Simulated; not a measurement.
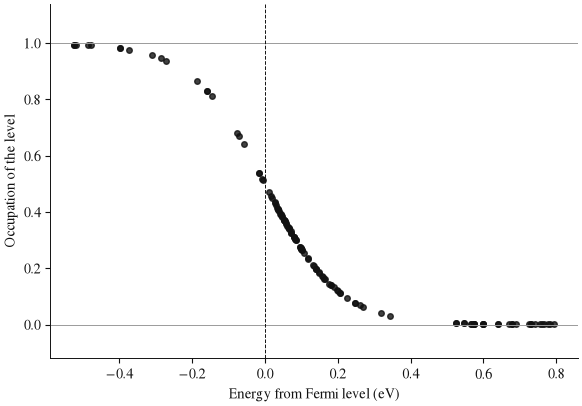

Occupations of the one-electron levels of the k mesh against their energy, from a run on EuTiO$_{3}$, space group Pm-3m, 10 atoms in the cell, with the program.

Name the smearing function and its width.

Fermi-Dirac smearing with a width of 0.1 eV. The occupations stay between 0 and 1 and have long exponential tails; the slope at the Fermi level is 1/(4 × width).

The run behind this (10 atoms in its input) took 6.2 min on one thread of Arm Neoverse V1. The host was shared with other jobs. The program was a development build.
